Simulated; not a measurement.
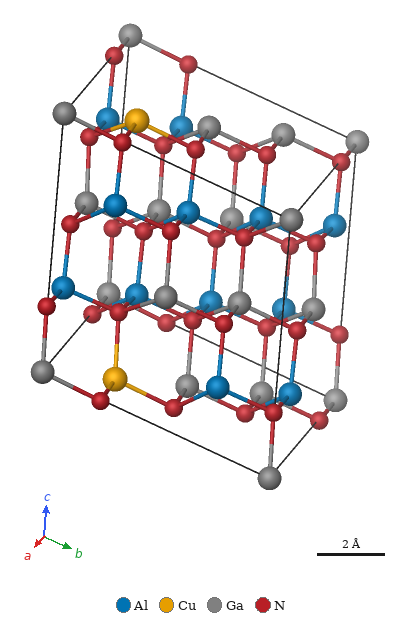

**Figure 1.** The input geometry (ball-and-stick view of the cell of the calculation, seen slightly off an axis). An atom can appear more than once, as a periodic image.

**Run report: Al8Ga7CuN16, geometry relaxation (part 1 of 2)**

System: Al8Ga7CuN16 (defect cell, 32 atoms in the cell).
Method: DFT PBE, scalar-relativistic, plane waves, PAW, spin-polarised.

The structure derives from a Materials Project entry. It belongs to a series of runs on one base structure; here: Cu on a Ga site (a), charge +0, atoms relaxed at the host's cell, started again with a moment of 4 μB. Figures and captions count atoms from 1; the log counts them from 0 in places.

Log:
```
Warning: at least one further symmetry operation maps every atom of the structure, as the run holds it, onto an atom to within 3.27e-5 (fractional), and is not used: no operation is sought that the atoms, as the run holds them, miss by more than 2.00e-5, twice crystal.symmetry.tolerance (1.0e-5). The run uses 1 unitary operations. The run imposes no operation that its atoms and lattice do not hold. Figures that only the operations left out would make equal are not made equal, and some can differ by far more than the structure misses those operations by: interpolated phonon frequencies and what the tetrahedron methods give by atom among them (crystal.symmetry.tolerance lists what is known). If the more symmetric structure is meant (of a frozen-density pass: in the run whose state it reads), write the positions to more decimals or symmetrise them. If the atoms are displaced on purpose, the operation is rightly left out
Engine: dft, x86_64-unknown-linux-gnu
Pseudopotentials: kind: paw
Pseudopotential: Al, paw, valence charge 3, recommended cutoff 420 eV (normal), Al.paw
Pseudopotential: Cu, paw, valence charge 19, recommended cutoff 420 eV (normal), Cu.paw
Pseudopotential: Ga, paw, valence charge 13, recommended cutoff 420 eV (normal), Ga.paw
Pseudopotential: N, paw, valence charge 5, recommended cutoff 420 eV (normal), N.paw
Functional definition: PBE
  parameter kappa = 0.804
  parameter beta = 0.06672455060314922
  exchange = pbe_x(kappa = kappa, mu = beta*pi^2/3)
  correlation = pbe_c(beta = beta)
Crystal: 32 atoms, lattice volume = 358.407 Å³
Basis set: ecut = 420 eV, 6979 PW (Γ), exchange–correlation on 108×108×108 points (8 copies of the dense FFT grid, shifted against one another)
Bands: 141, of which v1, the nominal top of the filled ones, is band 107 counted from 1 (106 counted from 0)
Symmetry: 1 space group operations
Space group: P1 (ITA 1), of the structure as read, at distance tolerance 7.1e-5 Å
Magnetic group: BNS 1.1 (UNI 1), of the structure as read, at distance tolerance 7.1e-5 Å
k-points: 4 of 8 (time reversal used)
Non-local potential: Al, projectors of the file, l = 0: 2, l = 1: 2, l = 2: 1
Non-local potential: Cu, projectors of the file, l = 0: 3, l = 1: 2, l = 2: 3, l = 3: 1
Non-local potential: Ga, projectors of the file, l = 0: 2, l = 1: 2, l = 2: 3, l = 3: 1
Non-local potential: N, projectors of the file, l = 0: 2, l = 1: 2, l = 2: 1
PAW form: soft (Blöchl's): semilocal exchange-correlation on the pseudo side does not see the compensation charge
PAW one-centre angular grid: Al, 110 points (default); XC on 64 Gauss nodes
PAW one-centre angular grid: Cu, 590 points (default); XC on 64 Gauss nodes
PAW one-centre angular grid: Ga, 590 points (default); XC on 64 Gauss nodes
PAW one-centre angular grid: N, 110 points (default); XC on 64 Gauss nodes
Initial density: superposition of atomic densities (chi_scale 0.1, normalization cell, long waves kept (reshape's long-wave potential 0.05 eV rms))
Starting moments: Σ|m| = 4 μB on 1 of 32 sites
Initial wavefunctions: pseudopotential atomic-orbital guess
Functional: x = pbe(κ = 0.804, μ = 0.2195149727645171), c = pbe(β = 0.06672455060314922)
SCF iter   1: F=—  HF=-43588.893108 eV  |F-HF|=—  |Δ(HF+E_count)|=         —  Δρ=1.06e-1 (↑1.06e-1 ↓6.40e-2)  dr2=6.98e1  dr2_m=9.53e0  M=2.000 μB ∫|m|=2.076 μB  β_m=0.30  ethr=3.10e-3  ⟨swp⟩=5.6  Hψ=4285  notcnv=0  defer=73
preconditioner: auto → Resta (q_TF=auto, 2.504 Å⁻¹)  ε∞=4.2  [insulator: Δε(μ)=0.129 eV  Ē_g=15.818 eV  σ=0.010 eV  W_gap=1.00  n_scr=86 (ndim 8)  ℏωp=28.2 eV  f_vac=0.000  D(μ)=0.00/eV (n_scr^D=0)  ε∞_Penn≈4.2]
spin=Collinear: Resta preconditioning applied to the charge; magnetization (m = ρ↑ − ρ↓) channel mixes plain (no charge-response kernel on spin).
SCF iter   2: F=—  HF=-43577.806931 eV  |F-HF|=—  |Δ(HF+E_count)|=    1.11e1  Δρ=9.84e-2 (↑5.89e-2 ↓9.84e-2)  dr2=1.66e1  dr2_m=1.69e1  M=2.000 μB ∫|m|=2.008 μB  β_m=0.30  ethr=3.10e-3  ⟨swp⟩=2.9  Hψ=2292  notcnv=0  defer=232
SCF iter   3: F=—  HF=-43575.685447 eV  |F-HF|=—  |Δ(HF+E_count)|=    2.12e0  Δρ=5.14e-2 (↑5.14e-2 ↓2.75e-2)  dr2=8.18e0  dr2_m=3.38e0  M=2.000 μB ∫|m|=2.035 μB  β_m=0.30  ethr=3.10e-3  ⟨swp⟩=2.6  Hψ=2208  notcnv=0  defer=232
SCF iter   4: F=—  HF=-43574.666363 eV  |F-HF|=—  |Δ(HF+E_count)|=    1.02e0  Δρ=4.22e-2 (↑3.39e-2 ↓4.22e-2)  dr2=1.35e0  dr2_m=4.27e0  M=2.000 μB ∫|m|=2.022 μB  β_m=0.30  ethr=3.10e-3  ⟨swp⟩=2.1  Hψ=1576  notcnv=0  defer=232
SCF iter   5: F=—  HF=-43574.747786 eV  |F-HF|=—  |Δ(HF+E_count)|=   8.14e-2  Δρ=2.57e-2 (↑2.57e-2 ↓1.88e-2)  dr2=1.53e-1  dr2_m=1.61e0  M=2.000 μB ∫|m|=2.034 μB  β_m=0.30  ethr=6.32e-4  ⟨swp⟩=2.0  Hψ=1416  notcnv=0  defer=232
SCF iter   6: F=—  HF=-43574.858965 eV  |F-HF|=—  |Δ(HF+E_count)|=   1.11e-1  Δρ=2.17e-2 (↑1.75e-2 ↓2.17e-2)  dr2=8.06e-2  dr2_m=1.25e0  M=2.000 μB ∫|m|=2.034 μB  β_m=0.30  ethr=7.17e-5  ⟨swp⟩=2.4  Hψ=1694  notcnv=0  defer=232
SCF iter   7: F=—  HF=-43574.933280 eV  |F-HF|=—  |Δ(HF+E_count)|=   7.43e-2  Δρ=1.36e-2 (↑1.36e-2 ↓1.20e-2)  dr2=7.36e-3  dr2_m=5.36e-1  M=2.000 μB ∫|m|=2.042 μB  β_m=0.30  ethr=3.77e-5  ⟨swp⟩=2.0  Hψ=1612  notcnv=0  defer=232
SCF iter   8: F=—  HF=-43574.966725 eV  |F-HF|=—  |Δ(HF+E_count)|=   3.34e-2  Δρ=1.08e-2 (↑9.68e-3 ↓1.08e-2)  dr2=4.71e-3  dr2_m=3.45e-1  M=2.000 μB ∫|m|=2.046 μB  β_m=0.30  ethr=3.44e-6  ⟨swp⟩=2.0  Hψ=1782  notcnv=0  defer=232
SCF iter   9: F=—  HF=-43574.986794 eV  |F-HF|=—  |Δ(HF+E_count)|=   2.01e-2  Δρ=7.37e-3 (↑7.37e-3 ↓7.10e-3)  dr2=2.20e-4  dr2_m=1.72e-1  M=2.000 μB ∫|m|=2.051 μB  β_m=0.30  ethr=2.20e-6  ⟨swp⟩=2.0  Hψ=1492  notcnv=0  defer=232
Mixer restart at iter 9: flushing history
spin-set hold released at iteration 9 (site moments contracting): the magnetisation degrees of freedom join the quasi-Newton model from the next iteration; the mixer history was flushed
SCF iter  10: F=—  HF=-43574.997899 eV  |F-HF|=—  |Δ(HF+E_count)|=   1.11e-2  Δρ=6.22e-3 (↑5.27e-3 ↓6.22e-3)  dr2=3.32e-3  dr2_m=1.08e-1  M=2.000 μB ∫|m|=2.054 μB  β_m=0.61  ethr=1.03e-7  ⟨swp⟩=2.4  Hψ=1781  notcnv=0  defer=232
SCF iter  11: F=—  HF=-43575.067221 eV  |F-HF|=—  |Δ(HF+E_count)|=   6.93e-2  Δρ=1.04e-2 (↑2.76e-3 ↓1.04e-2)  dr2=4.56e-1  dr2_m=4.98e-2  M=2.000 μB ∫|m|=2.077 μB  β_m=0.41  ethr=1.03e-7  ⟨swp⟩=4.5  Hψ=3038  notcnv=0  defer=232  recentre
SCF iter  12: F=—  HF=-43575.012073 eV  |F-HF|=—  |Δ(HF+E_count)|=   5.51e-2  Δρ=4.01e-4 (↑2.13e-4 ↓4.01e-4)  dr2=1.00e-3  dr2_m=1.36e-4  M=2.000 μB ∫|m|=2.067 μB  β_m=0.57  ethr=1.03e-7  ⟨swp⟩=4.0  Hψ=3390  notcnv=0  defer=232
SCF iter  13: F=—  HF=-43575.012024 eV  |F-HF|=—  |Δ(HF+E_count)|=   4.98e-5  Δρ=1.96e-4 (↑1.13e-4 ↓1.96e-4)  dr2=2.23e-4  dr2_m=3.66e-5  M=2.000 μB ∫|m|=2.069 μB  β_m=0.70  ethr=1.03e-7  ⟨swp⟩=2.0  Hψ=1495  notcnv=0  defer=232
SCF iter  14: F=—  HF=-43575.012031 eV  |F-HF|=—  |Δ(HF+E_count)|=   7.12e-6  Δρ=1.31e-4 (↑4.56e-5 ↓1.31e-4)  dr2=7.32e-5  dr2_m=7.94e-6  M=2.000 μB ∫|m|=2.071 μB  β_m=0.85  ethr=1.03e-7  ⟨swp⟩=2.0  Hψ=1481  notcnv=0  defer=232
SCF iter  15: F=-43575.012022 eV  HF=-43575.012026 eV  |F-HF|=4.26e-6  |Δ(HF+E_count)|=   4.44e-6  Δρ=2.64e-5 (↑1.85e-5 ↓2.64e-5)  dr2=4.59e-6  dr2_m=3.79e-7  M=2.000 μB ∫|m|=2.071 μB  ethr=7.30e-9  ⟨swp⟩=18.5  Hψ=10029  notcnv=0
SCF 1 converged in 15 iterations: F = -43575.012022 eV  dr2 = 4.59e-6
  greatest PAW one-centre occupation: 1.000 electrons in one spin orbital (limit 2), on the Cu atom at site 8 (counted from 0), in its partial waves of l = 0
relax step   1: F+E_penalty+E_count = -43575.01202215 eV  Δ(F+E_penalty+E_count) = +0.000e0 eV  max|allowed force component| = 7.992e-3 eV/Å  Δτ_max = 0.0000 Å  (15 SCF iters, dr2 threshold 1.56e-5 eV, accepted)
Initial density: handed on by an earlier stage of this run
Starting moments: Σ|m| = 4 μB on 1 of 32 sites; this step starts from the density that it was given
Initial wavefunctions: those handed on with the density
iter 1 solved again at ethr=2.15e-9 eV; its pass at ethr=3.10e-3 eV (dr2=4.59e-6 eV) is discarded
SCF iter   1: F=—  HF=-43575.012026 eV  |F-HF|=—  |Δ(HF+E_count)|=         —  Δρ=2.64e-5 (↑1.85e-5 ↓2.64e-5)  dr2=4.59e-6  dr2_m=3.79e-7  M=2.000 μB ∫|m|=2.071 μB  β_m=0.30  ethr=2.15e-9  ⟨swp⟩=1.0  Hψ=2672  notcnv=0
preconditioner: auto → Resta (q_TF=auto, 2.504 Å⁻¹)  ε∞=4.5  [insulator: Δε(μ)=0.087 eV  Ē_g=15.045 eV  σ=0.010 eV  W_gap=1.00  n_scr=86 (ndim 8)  ℏωp=28.2 eV  f_vac=0.000  D(μ)=0.00/eV (n_scr^D=0)  ε∞_Penn≈4.5]
spin=Collinear: Resta preconditioning applied to the charge; magnetization (m = ρ↑ − ρ↓) channel mixes plain (no charge-response kernel on spin).
SCF iter   2: F=—  HF=-43575.012026 eV  |F-HF|=—  |Δ(HF+E_count)|=   3.62e-7  Δρ=2.17e-5 (↑9.00e-6 ↓2.17e-5)  dr2=1.81e-6  dr2_m=3.81e-7  M=2.000 μB ∫|m|=2.071 μB  β_m=0.25  ethr=2.14e-9  ⟨swp⟩=2.0  Hψ=1752  notcnv=0
SCF iter   3: F=—  HF=-43575.012026 eV  |F-HF|=—  |Δ(HF+E_count)|=   2.20e-7  Δρ=7.68e-6 (↑7.68e-6 ↓3.24e-6)  dr2=1.48e-7  dr2_m=7.01e-8  M=2.000 μB ∫|m|=2.071 μB  β_m=0.35  ethr=8.45e-10  ⟨swp⟩=2.0  Hψ=1748  notcnv=0
iter 4 did not close the SCF: its close was put off for a magnetic moment that had not settled (scf_convergence_deferred on its scf_iter line)
SCF iter   4: F=-43575.012026 eV  HF=-43575.012026 eV  |F-HF|=1.98e-8  |Δ(HF+E_count)|=   3.25e-8  Δρ=3.23e-6 (↑3.23e-6 ↓3.16e-6)  dr2=1.35e-8  dr2_m=3.03e-8  M=2.000 μB ∫|m|=2.071 μB  β_m=0.58  ethr=4.67e-11  ⟨swp⟩=7.0  Hψ=5648  notcnv=0
SCF iter   5: F=-43575.012026 eV  HF=-43575.012026 eV  |F-HF|=1.26e-8  |Δ(HF+E_count)|=   3.16e-8  Δρ=1.55e-6 (↑7.47e-7 ↓1.55e-6)  dr2=1.50e-8  dr2_m=1.98e-9  M=2.000 μB ∫|m|=2.071 μB  ethr=6.32e-12  ⟨swp⟩=5.2  Hψ=6207  notcnv=0
SCF 2 converged in 5 iterations: F = -43575.012026 eV  dr2 = 1.50e-8
relax step   2: F+E_penalty+E_count = -43575.01202588 eV  Δ(F+E_penalty+E_count) = -3.733e-6 eV  max|allowed force component| = 7.827e-3 eV/Å  Δτ_max = 0.0000 Å  (5 SCF iters, accepted)
```

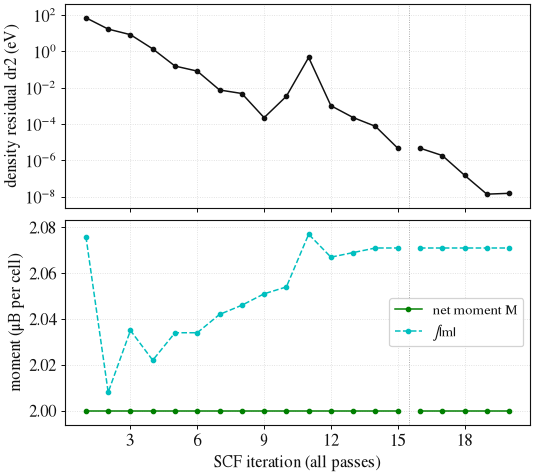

**Figure 2.** Convergence of the self-consistent field: density residual dr2 and magnetic moment against the SCF iteration. The dotted lines part the SCF passes of the relaxation: geometry steps, rejected trials and re-solves on a re-selected basis. The passes take 15 and 5 iterations. The net moment stays at 2.0 μB per cell.

```
SCF converged after 5 iterations
Magnetization: 2.0000 μB (108.0000 up, 106.0000 down)
Absolute magnetization: 2.0719 μB (∫|ρ↑−ρ↓|, with the PAW one-centre terms)
Spin contamination: 0.0039 ħ² per cell (⟨S²⟩ above its minimum at these occupations)
Per-site moments (μB) at R_I (Å): [(0.0007515080554124719, 0.7810620705130504), (0.0007545819517047783, 0.7810468325404447), (0.0007556226067979074, 0.7810866618429549), (0.0007528863505002558, 0.7810960858599805), (0.0007502993889706652, 0.7810905183319924), (0.0007520035495640582, 0.7810400726301037), (0.0007529718126464274, 0.781092264292138), (0.000748851152551201, 0.7810735826701802), (0.6513349895978293, 0.8256818196674691), (0.002945358459986392, 0.8102346736972409), (0.002949717700400659, 0.8102464337700781), (0.0020739259709221932, 0.813094201899263), (0.0029493699627263213, 0.8102319785020335), (0.0018796758171000722, 0.8107359459476844), (0.0018795873427133558, 0.8107260717942661), (0.0029453573444956937, 0.810224062428405), (0.19096546971411396, 0.7810620705130504), (0.011695654740761625, 0.7862756226182053), (0.011711584361912332, 0.7862542992299961), (0.0232333827041865, 0.7851745337953583), (0.023222125302270077, 0.7851222165454598), (0.011685325395687098, 0.7862706276507032), (0.011701994617332907, 0.7862491578491841), (0.19118586990573555, 0.7810735826701802), (0.011687186726891662, 0.7862683460264308), (0.01171092389270251, 0.7862669729009626), (0.011697903351271159, 0.7862703573160373), (0.011699848242772462, 0.7862599236396023), (0.1912354473472589, 0.7810905183319924), (0.19088994548612537, 0.7810400726301037), (0.023242419446188933, 0.7852111929704602), (0.023224150781277954, 0.7851319286879228)]
Free energy (F): -43575.012026 eV
Harris-Foulkes:  -43575.012026 eV  (|F-HF|=1.26e-8)
Internal energy: -43575.012026 eV  (E = F + TS)
E sigma→0 (E₀):  -43575.012026 eV
Fermi energy:    8.591983 eV
--- Per-component energies (eV) ---
  E_band       = -527.332763
  E_kinetic    = 3411.573524
  E_local      = -23643.152800  (includes V_loc(G=0)·N_el)
  E_nonlocal   = 4191.190878
  E_hartree    = 10599.672017
  E_xc         = -1858.441935
  E_vxc        = -1984.676576  (∫ρ·V_xc dr)
  E_paw        = -21383.933819  (= ΣΔE_a)
  E_vpaw       = -3701.608088  (= ΣTr[D̂ρ^β])
  E_aug_tail   = 0.001576  (compensation charges beyond the density's cutoff)
  E_ewald      = -14891.921468
  E_smearing   = -0.000000  (= −TS)
  E_closure    = 0.000000  (closes the sum)
  Σ components = -43575.012026   (vs F -43575.012026, Δ=0.00e0)
--- Forces (eV/Å), atoms counted from 1 ---
  atom   1  Al     0.00378781    -0.00124824    -0.00075187
  atom   2  Al     0.00054950     0.00534976     0.00322526
  atom   3  Al     0.00736148     0.00161057    -0.00316149
  atom   4  Al     0.00068839    -0.00552070     0.00220930
  atom   5  Al    -0.00092364    -0.00293448     0.00079431
  atom   6  Al    -0.00089238     0.00299882     0.00178985
  atom   7  Al    -0.00705290     0.00112247    -0.00312828
  atom   8  Al    -0.00343717    -0.00089620    -0.00087819
  atom   9  Cu     0.00160967     0.00127914    -0.00065765
  atom  10  Ga     0.00013678     0.00233098     0.00763960
  atom  11  Ga     0.00027091    -0.00024701     0.00624316
  atom  12  Ga    -0.00186521    -0.00281297     0.00145124
  atom  13  Ga     0.00019968     0.00040095    -0.00667177
  atom  14  Ga    -0.00060830    -0.00037852    -0.00022747
  atom  15  Ga    -0.00017492    -0.00050171    -0.00033338
  atom  16  Ga     0.00164823     0.00038044    -0.00782663
  atom  17  N     -0.00029593    -0.00059819     0.00595324
  atom  18  N     -0.00045663    -0.00206224    -0.00288053
  atom  19  N     -0.00127418     0.00152368    -0.00118555
  atom  20  N     -0.00039223     0.00047749    -0.00222275
  atom  21  N      0.00072914     0.00045372    -0.00109701
  atom  22  N      0.00064920    -0.00171924    -0.00245428
  atom  23  N      0.00131693     0.00090470    -0.00092283
  atom  24  N     -0.00084408    -0.00033781     0.00597819
  atom  25  N     -0.00186930     0.00067073     0.00202006
  atom  26  N      0.00191165    -0.00126425     0.00177576
  atom  27  N     -0.00234898    -0.00066655     0.00270442
  atom  28  N      0.00115144     0.00123195     0.00129672
  atom  29  N      0.00000535     0.00026412    -0.00526097
  atom  30  N     -0.00008006    -0.00040565    -0.00677686
  atom  31  N      0.00024422     0.00006112     0.00260031
  atom  32  N      0.00024191     0.00053164     0.00075592
  max |Σ_I F_I| component: 1.36e-5 eV/Å
--- Band table (eV; the first three rows and the last of 8) ---
  k-point 0 ↑: bands = ["-104.5632", "-62.3431", "-61.6792", "-61.6791", "-6.6188", "-6.6187", "-6.6014", "-6.5392", "-6.0913", "-6.0863", "-6.0355", "-6.0351", "-5.9839", "-5.9839", "-5.9716", "-5.9690", "-5.8660", "-5.7274", "-5.7273", "-5.7035", "-4.9615", "-4.9587", "-4.9481", "-4.9481", "-4.9319", "-4.9294", "-4.9214", "-4.9214", "-4.9180", "-4.9099", "-4.9099", "-4.8964", "-4.8714", "-4.8525", "-4.8405", "-4.8341", "-4.8341", "-4.8317", "-4.8317", "-4.8292", "-4.8132", "-4.8132", "-4.7833", "-4.2311", "-4.2057", "-4.2056", "-3.9096", "-3.8875", "-3.8807", "-3.8807", "-3.8066", "-3.7927", "-3.7926", "-3.7025", "-3.6834", "2.3978", "2.3980", "2.4507", "2.5112", "2.7256", "2.7256", "2.7612", "3.0594", "3.1296", "3.1297", "3.1311", "3.4354", "4.1761", "4.1763", "4.2503", "4.5715", "4.8557", "4.8558", "4.9187", "4.9474", "4.9840", "5.3015", "5.3016", "5.3850", "5.3962", "5.4847", "5.4847", "5.6965", "5.7600", "5.7601", "5.9982", "6.0686", "6.0844", "6.4125", "6.4586", "6.4586", "6.4751", "6.4793", "6.5519", "6.5521", "6.8837", "6.9036", "6.9128", "6.9128", "7.0462", "7.6228", "7.6229", "7.6841", "7.6872", "7.6984", "8.2101", "8.2391", "8.2392", "12.9619", "12.9619", "12.9993", "13.1579", "13.4866", "13.5953", "13.5954", "13.7494", "13.7662", "13.8212", "13.8409", "13.8409", "13.9538", "14.0279", "14.0279", "14.2226", "15.9321", "15.9395", "15.9396", "16.1837", "16.2680", "16.4026", "16.4026", "17.3874", "17.4122", "17.4346", "17.4347", "17.5590", "18.0666", "18.1449", "18.1449", "18.2273", "18.8413"]
  k-point 1 ↑: bands = ["-104.5632", "-62.3431", "-61.6792", "-61.6791", "-6.9709", "-6.3573", "-6.3241", "-6.3239", "-6.2727", "-6.1807", "-6.1806", "-6.0254", "-5.9952", "-5.9591", "-5.9483", "-5.9481", "-5.8858", "-5.7207", "-5.7206", "-5.7077", "-4.9780", "-4.9780", "-4.9647", "-4.9595", "-4.9594", "-4.9549", "-4.9137", "-4.8942", "-4.8820", "-4.8820", "-4.8816", "-4.8727", "-4.8721", "-4.8721", "-4.8642", "-4.8577", "-4.8570", "-4.8495", "-4.8230", "-4.7942", "-4.6991", "-4.6991", "-4.5834", "-4.5490", "-4.4590", "-4.2568", "-4.1458", "-4.0403", "-4.0403", "-3.7461", "-3.7382", "-3.7381", "-3.6336", "-3.5250", "-3.5250", "2.0405", "2.1349", "2.4703", "2.6449", "2.6449", "2.9583", "2.9584", "2.9644", "3.1884", "3.3085", "3.6597", "3.9371", "3.9372", "4.1901", "4.2050", "4.2988", "4.4710", "4.5022", "4.5022", "4.9381", "4.9381", "5.1107", "5.3087", "5.3394", "5.4854", "5.4854", "5.5947", "5.9705", "6.0722", "6.0722", "6.2442", "6.2711", "6.2712", "6.3086", "6.3635", "6.3636", "6.4186", "6.4763", "6.6851", "6.6852", "6.7502", "6.7836", "7.0542", "7.1849", "7.1961", "7.2995", "7.2996", "7.4091", "7.5859", "7.5860", "7.9334", "8.1778", "8.1778", "11.9693", "12.5947", "12.7937", "12.7937", "13.8879", "13.8953", "13.9003", "13.9004", "13.9225", "14.3524", "14.4864", "14.6023", "14.6024", "14.7126", "15.0503", "15.0504", "15.5350", "15.8928", "16.1360", "16.1934", "16.1934", "16.3469", "16.3469", "16.4797", "16.5912", "17.4119", "17.5989", "17.6664", "17.6841", "17.7022", "17.7023", "18.2057", "18.2695"]
```

Time and hardware: the PBE relaxation behind this (32 atoms in its input) took 25 s of wall time on 4 threads of Intel Xeon 6975P-C (Granite Rapids), with a peak memory of 1.4 GiB. Launch command: `dft run input.yaml --threads 4 --pin off --max-ram 10240MiB --backend cpu --events-out ev --progress --plain --runs-dir out`. The machine was shared, so the time is rough. The program was a development build.
